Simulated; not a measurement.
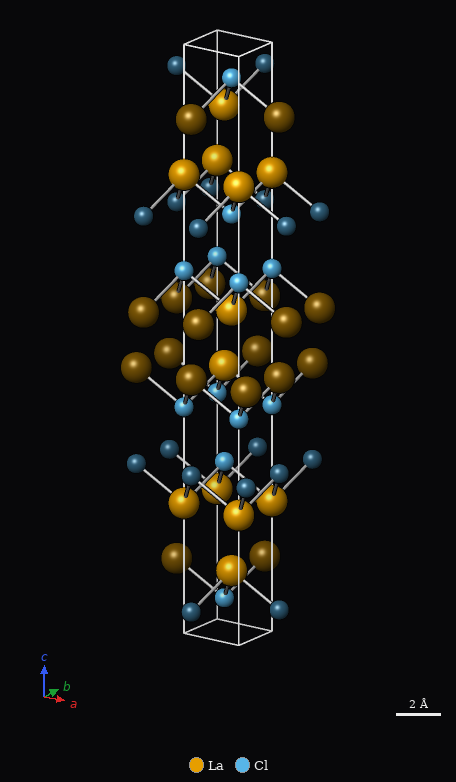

**Figure 1.** The input geometry (ball-and-stick view of the cell 3 times as large as that of the calculation, set on its symmetry axes, seen slightly off an axis; neighbours outside the cell are drawn fainter). An atom can appear more than once, as a periodic image. Near neighbours in the periodic cell (some may lie outside the picture): La has 3 Cl at 2.92 Å; Cl has 3 La at 2.92 Å.

# Single-point calculation of LaCl

The run: single-point calculation of LaCl (R-3m, 4 atoms in the cell). Method and program: DFT PBEsol, scalar-relativistic, plane waves, PAW, no spin polarisation.

The structure derives from an entry of the Crystallography Open Database.

### Input file
```yaml
crystal:
  lattice:
    - [2.05811585, 1.18825374, 9.22923031]
    - [-2.05811585, 1.18825374, 9.22923031]
    - [0.0, -2.37650748, 9.22923031]
  atoms:
    - { symbol: La, position: [0.22101, 0.22101, 0.22101] }
    - { symbol: La, position: [0.77899, 0.77899, 0.77899] }
    - { symbol: Cl, position: [0.3843, 0.3843, 0.3843] }
    - { symbol: Cl, position: [0.6157, 0.6157, 0.6157] }
basis:
  ecutwfc: 420
kpoints:
  mp_grid: { grid: [6, 6, 6] }
hamiltonian:
  xc: pbesol
scf:
  occupations: { method: gaussian, width: 0.1 }
output:
  forces: true
  stress: true
  eigenvalues: true
```

Machine: 8 threads of Arm Neoverse V1, 24 GiB of memory available, shared host.

Command:
```bash
dft run input.yaml --threads 8 --pin off --max-ram 14336MiB --backend cpu --events-out ev --progress --plain --runs-dir out
```

### Output
```
basis.fft_grid_basis auto: the FFT boxes are laid along the combinations [[1, 0, -1], [0, 1, -1], [0, 0, 1]] of the cell's own vectors, 4.116, 4.116 and 9.530 Å long. The dense box has 30×30×64 points. Along the cell's own vectors, as sized, it would have 64×64×64, 4.55 times as many. Of the 12 symmetry operations that the crystal satisfies within crystal.symmetry.tolerance (time reversal apart; of a slab, those that keep its plane) the dense box along the cell's own vectors carries 12, and the one as laid loses 8 of those. basis.fft_grid_basis: typed keeps the cell's own vectors: state it where this run's energies or levels are differenced outside the engine with another run's, or held beside a run that keeps those vectors.
Engine: dft, aarch64-unknown-linux-gnu
Pseudopotentials: kind: paw
Pseudopotential: La, paw, valence charge 11, recommended cutoff 420 eV (normal), La.paw
Pseudopotential: Cl, paw, valence charge 7, recommended cutoff 420 eV (normal), Cl.paw
Functional definition: PBEsol
  exchange = pbesol_x
  correlation = pbesol_c
Crystal: 4 atoms, lattice volume = 135.424 Å³
Basis set: ecut = 420 eV, 2605 PW (Γ), FFT grids on a1−a3, a2−a3, a3, exchange–correlation on 60×60×128 points (8 copies of the dense FFT grid, shifted against one another)
Bands: 22, of which v1, the nominal top of the filled ones, is band 18 counted from 1 (17 counted from 0)
Symmetry: 12 space group operations
Space group: R-3m (ITA 166), of the structure as read, at distance tolerance 5.1e-5 Å
k-points: 32 of 216
Non-local potential: La, projectors of the file, l = 0: 3, l = 1: 2, l = 2: 2, l = 3: 3
Non-local potential: Cl, projectors of the file, l = 0: 2, l = 1: 2, l = 2: 2
PAW form: soft (Blöchl's): semilocal exchange-correlation on the pseudo side does not see the compensation charge
PAW frozen core: La, regenerated for the run's functional, and the local potential with it (the file was generated under x = pbe(κ = 0.804, μ = 0.2195149727645171), c = pbe(β = 0.06672455060314922))
PAW frozen core: Cl, regenerated for the run's functional, and the local potential with it (the file was generated under x = pbe(κ = 0.804, μ = 0.2195149727645171), c = pbe(β = 0.06672455060314922))
PAW one-centre angular grid: La, 590 points (default); XC on 64 Gauss nodes
PAW one-centre angular grid: Cl, 110 points (default); XC on 64 Gauss nodes
Initial density: superposition of atomic densities (neutral atoms: chi_scale 0, normalization atom), corrected by the library's trained network
Initial wavefunctions: pseudopotential atomic-orbital guess
Functional: x = pbesol(κ = 0.804, μ = 0.12345679012345678), c = pbesol(β = 0.046)
SCF iter   1: F=—  HF=-14449.714788 eV  |F-HF|=—  |Δ(HF+E_count)|=         —  Δρ=5.18e-3  dr2=2.07e-2  ethr=1.77e-3  ⟨swp⟩=6.2  Hψ=3407  notcnv=0
preconditioner: auto → LDOS  [metal: Δε(μ)=0.047 eV  Ē_g=11.210 eV  σ=0.100 eV  W_gap=0.26  n_scr=30 (ndim 8)  ℏωp=18.1 eV  f_vac=0.035  D(μ)=11.07/eV (n_scr^D=136)  β→1.0]
SCF iter   2: F=—  HF=-14449.715203 eV  |F-HF|=—  |Δ(HF+E_count)|=   4.15e-4  Δρ=1.45e-3  dr2=3.27e-3  ethr=5.74e-5  ⟨swp⟩=2.2  Hψ=1559  notcnv=0
SCF iter   3: F=—  HF=-14449.714879 eV  |F-HF|=—  |Δ(HF+E_count)|=   3.24e-4  Δρ=6.96e-4  dr2=9.89e-4  ethr=9.09e-6  ⟨swp⟩=2.0  Hψ=1260  notcnv=0
SCF iter   4: F=—  HF=-14449.714681 eV  |F-HF|=—  |Δ(HF+E_count)|=   1.98e-4  Δρ=2.93e-4  dr2=1.23e-4  ethr=2.75e-6  ⟨swp⟩=2.6  Hψ=1186  notcnv=0
SCF iter   5: F=—  HF=-14449.714662 eV  |F-HF|=—  |Δ(HF+E_count)|=   1.90e-5  Δρ=8.75e-5  dr2=1.26e-5  ethr=3.42e-7  ⟨swp⟩=2.9  Hψ=1418  notcnv=0
SCF iter   6: F=—  HF=-14449.714655 eV  |F-HF|=—  |Δ(HF+E_count)|=   6.60e-6  Δρ=2.23e-5  dr2=5.70e-7  ethr=3.50e-8  ⟨swp⟩=2.4  Hψ=1193  notcnv=0
SCF iter   7: F=—  HF=-14449.714655 eV  |F-HF|=—  |Δ(HF+E_count)|=   4.75e-8  Δρ=8.44e-6  dr2=1.35e-7  ethr=2.78e-10  ⟨swp⟩=12.1  Hψ=3848  notcnv=0
SCF iter   8: F=-14449.714655 eV  HF=-14449.714655 eV  |F-HF|=2.35e-8  |Δ(HF+E_count)|=   1.41e-8  Δρ=2.79e-6  dr2=3.30e-8  ethr=2.78e-10  ⟨swp⟩=4.6  Hψ=2526  notcnv=0
SCF 1 converged in 8 iterations: F = -14449.714655 eV  dr2 = 3.30e-8
  greatest PAW one-centre occupation: 0.973 electrons in one spin orbital (limit 2), on the La atom at site 1 (counted from 0), in its partial waves of l = 0
SCF converged after 8 iterations
Free energy (F): -14449.714655 eV
Harris-Foulkes:  -14449.714655 eV  (|F-HF|=2.35e-8)
Internal energy: -14449.658679 eV  (E = F + TS)
E sigma→0 (E₀):  -14449.686667 eV
Entropy (-TS):   -0.055976 eV (-13.994 meV/atom)
Fermi energy:    7.567502 eV
--- Per-component energies (eV) ---
  E_band       = -189.234890
  E_kinetic    = 702.135988
  E_local      = -1364.490112  (includes V_loc(G=0)·N_el)
  E_nonlocal   = 252.783740
  E_hartree    = 439.621999
  E_xc         = -485.793805
  E_vxc        = -533.408797  (∫ρ·V_xc dr)
  E_paw        = -11941.608843  (= ΣΔE_a)
  E_vpaw       = -125.498648  (= ΣTr[D̂ρ^β])
  E_aug_tail   = 0.000186  (compensation charges beyond the density's cutoff)
  E_ewald      = -2052.803717
  E_core_change = 0.495883  (= ΣΔE_core)
  E_smearing   = -0.055976  (= −TS)
  E_closure    = 0.000000  (closes the sum)
  Σ components = -14449.714655   (vs F -14449.714655, Δ=0.00e0)
--- Forces (eV/Å), atoms counted from 1 ---
  atom   1  La     0.00000000    -0.00000000    -0.05574923
  atom   2  La     0.00000000     0.00000000     0.05574923
  atom   3  Cl     0.00000000     0.00000000     0.20061458
  atom   4  Cl     0.00000000    -0.00000000    -0.20061458
  max |Σ_I F_I| component: 5.55e-17 eV/Å
--- Stress (GPa, compression-positive) ---
       -2.236234       0.000000       0.000000
        0.000000      -2.236234       0.000000
        0.000000       0.000000      -1.322087
  P = ⅓ Tr σ = -1.9315 GPa (-19.315 kbar)
--- Band table (eV; the first three rows and the last of 32) ---
  k-point 0: bands = ["-25.6699", "-25.6004", "-10.1964", "-9.8513", "-9.1253", "-9.1253", "-9.0368", "-9.0368", "-8.3729", "-7.9985", "1.9219", "2.7673", "2.7673", "2.8647", "2.9401", "2.9401", "6.2283", "7.1852", "8.6855", "8.6876", "8.6876", "8.7855"]
  k-point 1: bands = ["-25.6542", "-25.5929", "-10.1163", "-9.9235", "-9.3248", "-9.1656", "-9.1316", "-9.0599", "-8.2331", "-8.0452", "2.0383", "2.6036", "2.7438", "2.7490", "2.9512", "2.9543", "6.6350", "7.1867", "7.9766", "8.6932", "8.7310", "8.8067"]
  k-point 2: bands = ["-25.6204", "-25.5802", "-10.1114", "-10.0239", "-9.5510", "-9.2412", "-9.1493", "-9.1090", "-8.1971", "-8.1218", "2.0037", "2.3594", "2.6819", "2.7035", "2.9394", "3.0401", "7.0180", "7.3250", "7.6098", "8.4363", "8.7652", "8.8270"]
  k-point 31: bands = ["-25.6698", "-25.6005", "-10.1237", "-9.9518", "-9.1252", "-9.1252", "-9.0370", "-9.0370", "-8.2372", "-8.1064", "1.9810", "2.7491", "2.7955", "2.7955", "2.9107", "2.9107", "6.5331", "7.0631", "8.6657", "8.6657", "8.6909", "8.7912"]
```

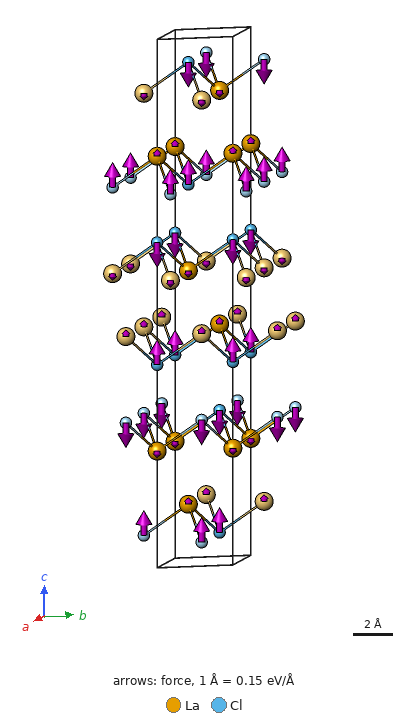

**Figure 2.** Forces on the atoms as pink arrows (ball-and-stick view of the cell 3 times as large as that of the calculation, set on its symmetry axes, seen slightly off an axis; neighbours outside the cell are drawn fainter). The largest act on Cl3, Cl4 (0.20 eV/Å). Atoms are counted from 1 in the order of the input and aren't labelled in the picture. The geometry is not a stationary point of this energy.

### Results in brief

```tsv
quantity	value
outcome	converged
space group (tolerance 0.01 Å)	R-3m (166)
electrons treated	36
free energy	−14449.7147 eV
Fermi energy	7.568 eV
gap on the k-point mesh	none (metallic)
pressure	−1.93 GPa
largest force (length of the vector)	0.201 eV/Å
wall time	1.4 s (CPU time 9.2 s)
peak memory	0.55 GiB
```
